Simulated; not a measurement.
# Si: a two-dimensional strain map, part 2 of 2

Aim: for Si, map the energy over biaxial and axial strain.

DFT PBEsol, scalar-relativistic, plane waves, PAW. Earlier steps stand in the parts before.

### 14 Point p = -0.080, q = 0.040

Contents of input.yaml:

```yaml
crystal:
  lattice:
    - [-2.1816625201, 2.1816625201, 1.3824360055]
    - [2.1816625201, -2.1816625201, 1.3824360055]
    - [2.1816625201, 2.1816625201, -1.3824360055]
  atoms:
    - { symbol: Si, position: [0.25, 0.75, 0.5] }
    - { symbol: Si, position: [0.5, 0.5, 0.0] }
basis:
  ecutwfc: 420
kpoints:
  mp_grid: { grid: [20, 20, 20] }
hamiltonian:
  xc: pbesol
scf:
  occupations: { method: gaussian, width: 0.15 }
output:
  forces: true
  stress: true
  eigenvalues: true
```

The program printed, cut to the lines that bear on the results:

```text
Warning: RAYON_NUM_THREADS=1 ignored (pool sized by the plan → 1); use --threads N
[...]
Pseudopotentials: kind: paw
Pseudopotential: Si, paw, valence charge 4, recommended cutoff 420 eV (normal), Si.paw
Functional definition: PBEsol
[...]
Crystal: 2 atoms, lattice volume = 26.320 Å³
Basis set: ecut = 420 eV, 533 PW (Γ), exchange–correlation on 48×48×48 points (8 copies of the dense FFT grid, shifted against one another)
Bands: 8, of which v1, the nominal top of the filled ones, is band 4 counted from 1 (3 counted from 0)
Symmetry: 16 space group operations
Space group: I41/amd (ITA 141), of the structure as read, at distance tolerance 3.0e-5 Å
k-points: 641 of 8000
[...]
SCF iter   1: F=—  HF=-1242.164601 eV  |F-HF|=—  |Δ(HF+E_count)|=         —  Δρ=2.41e-3  dr2=7.76e-4  ethr=1.77e-3  ⟨swp⟩=5.0  Hψ=40105  notcnv=0
[...]
SCF iter   6: F=-1242.164611 eV  HF=-1242.164611 eV  |F-HF|=9.09e-13  |Δ(HF+E_count)|=  2.37e-10  Δρ=1.16e-7  dr2=1.62e-12  ethr=3.59e-12  ⟨swp⟩=1.5  Hψ=17051  notcnv=0
[...]
SCF converged after 6 iterations
Free energy (F): -1242.164611 eV
[...]
E sigma→0 (E₀):  -1242.161068 eV
Entropy (-TS):   -0.007086 eV (-3.543 meV/atom)
Fermi energy:    11.616489 eV
[...]
--- Forces (eV/Å), atoms counted from 1 ---
  atom   1  Si     0.00000000     0.00000000     0.00000000
  atom   2  Si     0.00000000     0.00000000     0.00000000
[...]
--- Stress (GPa, compression-positive) ---
       36.493936       0.000000       0.000000
        0.000000      36.493936       0.000000
        0.000000       0.000000       8.494766
  P = ⅓ Tr σ = 27.1609 GPa (271.609 kbar)
--- Band table (eV; the first three rows and the last of 641) ---
  k-point 0: bands = ["-3.4430", "9.7311", "9.7311", "12.3764", "13.0886", "18.3676", "19.5314", "21.2962"]
[...]
```

Wall time 5.1 s (1 thread of an x86-64 CPU, shared host); peak memory 0.48 GiB.

### 15 p = -0.040, q = -0.080

input.yaml: that of step 14 with these lines changed.

```diff
@@ -2,5 +2,5 @@
   lattice:
-    - [-2.1816625201, 2.1816625201, 1.3824360055]
-    - [2.1816625201, -2.1816625201, 1.3824360055]
-    - [2.1816625201, 2.1816625201, -1.3824360055]
+    - [-2.2765174123, 2.2765174123, 1.2229241587]
+    - [2.2765174123, -2.2765174123, 1.2229241587]
+    - [2.2765174123, 2.2765174123, -1.2229241587]
   atoms:
```

The program printed, cut to the lines that bear on the results:

```text
[...]
SCF converged after 6 iterations
Free energy (F): -1242.261482 eV
[...]
E sigma→0 (E₀):  -1242.257713 eV
Entropy (-TS):   -0.007538 eV (-3.769 meV/atom)
Fermi energy:    12.221774 eV
[...]
--- Forces (eV/Å), atoms counted from 1 ---
  atom   1  Si     0.00000000    -0.00000000     0.00000000
  atom   2  Si    -0.00000000     0.00000000     0.00000000
[...]
--- Stress (GPa, compression-positive) ---
       27.551976      -0.000000      -0.000000
       -0.000000      27.551976       0.000000
        0.000000      -0.000000      29.629232
  P = ⅓ Tr σ = 28.2444 GPa (282.444 kbar)
--- Band table (eV; the first three rows and the last of 641) ---
  k-point 0: bands = ["-3.2285", "9.1619", "9.1619", "10.4022", "12.8163", "20.3237", "22.4567", "22.4567"]
[...]
```

Wall time 6.2 s (1 thread of an x86-64 CPU, shared host); peak memory 0.48 GiB.

### 16 Point p = -0.040, q = 0.000

input.yaml: that of step 15 with these lines changed.

```diff
@@ -2,5 +2,5 @@
   lattice:
-    - [-2.2765174123, 2.2765174123, 1.2229241587]
-    - [2.2765174123, -2.2765174123, 1.2229241587]
-    - [2.2765174123, 2.2765174123, -1.2229241587]
+    - [-2.2765174123, 2.2765174123, 1.3292653899]
+    - [2.2765174123, -2.2765174123, 1.3292653899]
+    - [2.2765174123, 2.2765174123, -1.3292653899]
   atoms:
```

The program printed, cut to the lines that bear on the results:

```text
[...]
SCF converged after 6 iterations
Free energy (F): -1242.488320 eV
[...]
E sigma→0 (E₀):  -1242.484973 eV
Entropy (-TS):   -0.006694 eV (-3.347 meV/atom)
Fermi energy:    11.021025 eV
[...]
--- Forces (eV/Å), atoms counted from 1 ---
  atom   1  Si     0.00000000     0.00000000     0.00000000
  atom   2  Si    -0.00000000     0.00000000    -0.00000000
[...]
--- Stress (GPa, compression-positive) ---
       16.995272       0.000000       0.000000
        0.000000      16.995272      -0.000000
        0.000000      -0.000000       6.654413
  P = ⅓ Tr σ = 13.5483 GPa (135.483 kbar)
--- Band table (eV; the first three rows and the last of 641) ---
  k-point 0: bands = ["-3.6493", "8.6438", "8.6438", "10.2085", "12.2987", "18.5262", "20.0432", "20.9488"]
[...]
```

It took 5.9 s on 1 thread of an x86-64 CPU, shared host; peak memory 0.49 GiB.

### 17 Point p = -0.040, q = 0.080

input.yaml: that of step 16 with these lines changed.

```diff
@@ -2,5 +2,5 @@
   lattice:
-    - [-2.2765174123, 2.2765174123, 1.3292653899]
-    - [2.2765174123, -2.2765174123, 1.3292653899]
-    - [2.2765174123, 2.2765174123, -1.3292653899]
+    - [-2.2765174123, 2.2765174123, 1.4356066211]
+    - [2.2765174123, -2.2765174123, 1.4356066211]
+    - [2.2765174123, 2.2765174123, -1.4356066211]
   atoms:
```

The program printed, cut to the lines that bear on the results:

```text
Warning: RAYON_NUM_THREADS=1 ignored (pool sized by the plan → 1); use --threads N
[...]
Pseudopotentials: kind: paw
Pseudopotential: Si, paw, valence charge 4, recommended cutoff 420 eV (normal), Si.paw
Functional definition: PBEsol
[...]
Crystal: 2 atoms, lattice volume = 29.760 Å³
Basis set: ecut = 420 eV, 557 PW (Γ), exchange–correlation on 48×48×48 points (8 copies of the dense FFT grid, shifted against one another)
Bands: 8, of which v1, the nominal top of the filled ones, is band 4 counted from 1 (3 counted from 0)
Symmetry: 16 space group operations
Space group: I41/amd (ITA 141), of the structure as read, at distance tolerance 3.1e-5 Å
k-points: 641 of 8000
[...]
SCF iter   1: F=—  HF=-1242.499175 eV  |F-HF|=—  |Δ(HF+E_count)|=         —  Δρ=2.32e-3  dr2=9.53e-4  ethr=1.77e-3  ⟨swp⟩=5.0  Hψ=40518  notcnv=0
[...]
SCF iter   6: F=-1242.499232 eV  HF=-1242.499232 eV  |F-HF|=2.14e-11  |Δ(HF+E_count)|=  4.83e-10  Δρ=4.61e-7  dr2=5.13e-11  ethr=1.82e-11  ⟨swp⟩=1.7  Hψ=16974  notcnv=0
[...]
SCF converged after 6 iterations
Free energy (F): -1242.499232 eV
[...]
E sigma→0 (E₀):  -1242.495365 eV
Entropy (-TS):   -0.007733 eV (-3.867 meV/atom)
Fermi energy:    9.900721 eV
[...]
--- Forces (eV/Å), atoms counted from 1 ---
  atom   1  Si     0.00000000     0.00000000     0.00000000
  atom   2  Si     0.00000000     0.00000000     0.00000000
[...]
--- Stress (GPa, compression-positive) ---
        9.589933       0.000000      -0.000000
        0.000000       9.589933       0.000000
        0.000000       0.000000      -3.766830
  P = ⅓ Tr σ = 5.1377 GPa (51.377 kbar)
--- Band table (eV; the first three rows and the last of 641) ---
  k-point 0: bands = ["-4.0391", "8.1154", "8.1154", "9.9727", "11.8441", "16.0700", "16.9409", "18.8193"]
[...]
```

It took 5.8 s on 1 thread of an x86-64 CPU, shared host; peak memory 0.49 GiB.

### 18 Point p = 0.000, q = -0.040

input.yaml: that of step 17 with these lines changed.

```diff
@@ -2,5 +2,5 @@
   lattice:
-    - [-2.2765174123, 2.2765174123, 1.4356066211]
-    - [2.2765174123, -2.2765174123, 1.4356066211]
-    - [2.2765174123, 2.2765174123, -1.4356066211]
+    - [-2.3713723045, 2.3713723045, 1.2760947743]
+    - [2.3713723045, -2.3713723045, 1.2760947743]
+    - [2.3713723045, 2.3713723045, -1.2760947743]
   atoms:
```

The program printed, cut to the lines that bear on the results:

```text
Warning: RAYON_NUM_THREADS=1 ignored (pool sized by the plan → 1); use --threads N
[...]
Pseudopotentials: kind: paw
Pseudopotential: Si, paw, valence charge 4, recommended cutoff 420 eV (normal), Si.paw
Functional definition: PBEsol
[...]
Crystal: 2 atoms, lattice volume = 28.704 Å³
Basis set: ecut = 420 eV, 533 PW (Γ), exchange–correlation on 48×48×48 points (8 copies of the dense FFT grid, shifted against one another)
Bands: 8, of which v1, the nominal top of the filled ones, is band 4 counted from 1 (3 counted from 0)
Symmetry: 16 space group operations
Space group: I41/amd (ITA 141), of the structure as read, at distance tolerance 3.1e-5 Å
k-points: 641 of 8000
[...]
SCF iter   1: F=—  HF=-1242.592608 eV  |F-HF|=—  |Δ(HF+E_count)|=         —  Δρ=1.93e-3  dr2=4.10e-4  ethr=1.77e-3  ⟨swp⟩=5.0  Hψ=40225  notcnv=0
[...]
SCF iter   6: F=-1242.592698 eV  HF=-1242.592698 eV  |F-HF|=4.32e-12  |Δ(HF+E_count)|=  1.59e-10  Δρ=1.95e-7  dr2=9.05e-12  ethr=4.95e-12  ⟨swp⟩=1.3  Hψ=16463  notcnv=0
[...]
SCF converged after 6 iterations
Free energy (F): -1242.592698 eV
[...]
E sigma→0 (E₀):  -1242.588627 eV
Entropy (-TS):   -0.008143 eV (-4.071 meV/atom)
Fermi energy:    10.419811 eV
[...]
--- Forces (eV/Å), atoms counted from 1 ---
  atom   1  Si    -0.00000000     0.00000000     0.00000000
  atom   2  Si    -0.00000000     0.00000000     0.00000000
[...]
--- Stress (GPa, compression-positive) ---
        4.856176       0.000000       0.000000
        0.000000       4.856176       0.000000
        0.000000      -0.000000       7.214462
  P = ⅓ Tr σ = 5.6423 GPa (56.423 kbar)
--- Band table (eV; the first three rows and the last of 641) ---
  k-point 0: bands = ["-3.8482", "7.6672", "7.6672", "8.2259", "11.6088", "18.2612", "19.5651", "19.5651"]
[...]
```

Run time: 4.5 s. Hardware: 1 thread of an x86-64 CPU, shared host; peak memory 0.5 GiB.

### 19 p = 0.000, q = 0.040

input.yaml: that of step 18 with these lines changed.

```diff
@@ -2,5 +2,5 @@
   lattice:
-    - [-2.3713723045, 2.3713723045, 1.2760947743]
-    - [2.3713723045, -2.3713723045, 1.2760947743]
-    - [2.3713723045, 2.3713723045, -1.2760947743]
+    - [-2.3713723045, 2.3713723045, 1.3824360055]
+    - [2.3713723045, -2.3713723045, 1.3824360055]
+    - [2.3713723045, 2.3713723045, -1.3824360055]
   atoms:
```

The program printed, cut to the lines that bear on the results:

```text
[...]
SCF converged after 6 iterations
Free energy (F): -1242.588128 eV
[...]
E sigma→0 (E₀):  -1242.584363 eV
Entropy (-TS):   -0.007532 eV (-3.766 meV/atom)
Fermi energy:    9.367774 eV
[...]
--- Forces (eV/Å), atoms counted from 1 ---
  atom   1  Si     0.00000000     0.00000000     0.00000000
  atom   2  Si    -0.00000000    -0.00000000     0.00000000
[...]
--- Stress (GPa, compression-positive) ---
       -1.410035      -0.000000       0.000000
       -0.000000      -1.410035       0.000000
       -0.000000      -0.000000      -5.844121
  P = ⅓ Tr σ = -2.8881 GPa (-28.881 kbar)
--- Band table (eV; the first three rows and the last of 641) ---
  k-point 0: bands = ["-4.2084", "7.2040", "7.2040", "8.0471", "11.1478", "16.3259", "17.3692", "18.2891"]
[...]
```

It took 4.8 s on 1 thread of an x86-64 CPU, shared host; peak memory 0.52 GiB.

### 20 All points together

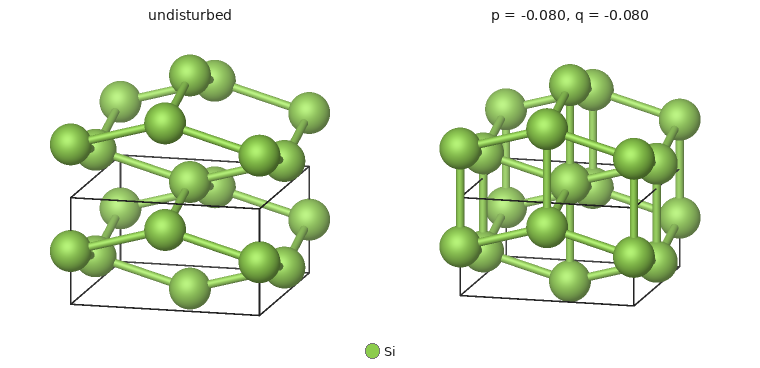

The undisturbed cell and the costliest point of the scan, at one scale, with neighbouring cells.

Energy above the undisturbed cell in meV/atom; points alike by symmetry are filled in, and a dash was not computed:

| p \ q | -0.080 | -0.040 | 0.000 | 0.040 | 0.080 |
| --- | --- | --- | --- | --- | --- |
| -0.080 | 439.8 | 330.4 | 262.3 | 225.1 | 204.8 |
| -0.040 | 176.7 | – | 63.3 | – | 57.8 |
| 0.000 | 57.6 | 11.1 | 0.0 | 13.4 | 40.9 |
| 0.040 | – | – | – | – | – |
| 0.080 | 96.3 | – | 116.4 | – | 226.6 |

Pressure in GPa:

```
 p \ q  -0.080  -0.040  0.000  0.040  0.080
-0.080    51.8    41.4   33.4   27.2   22.0
-0.040    28.2       –   13.5      –    5.1
 0.000    12.4     5.6    0.7   -2.9   -5.6
 0.040       –       –      –      –      –
 0.080    -4.7       –  -12.3      –  -15.4
```

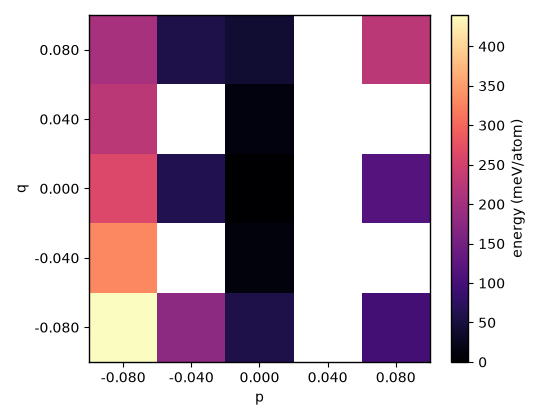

The energy map; blank cells were not computed.

### 21 Results

What follows sums up all 2 parts.

| quantity | value |
| --- | --- |
| highest point | 439.8 meV/atom at (p, q) = (-0.080, -0.080) |
| lowest point away from the origin | 11.1 meV/atom at (0.000, -0.040) |

What this shows: The undisturbed cell is the lowest computed point. At |p| = |q| = 0.080, points where p and q have the same sign cost 333.2 meV/atom on average, those of opposite sign 150.5: stretching in the plane is cheaper with a contraction along z.
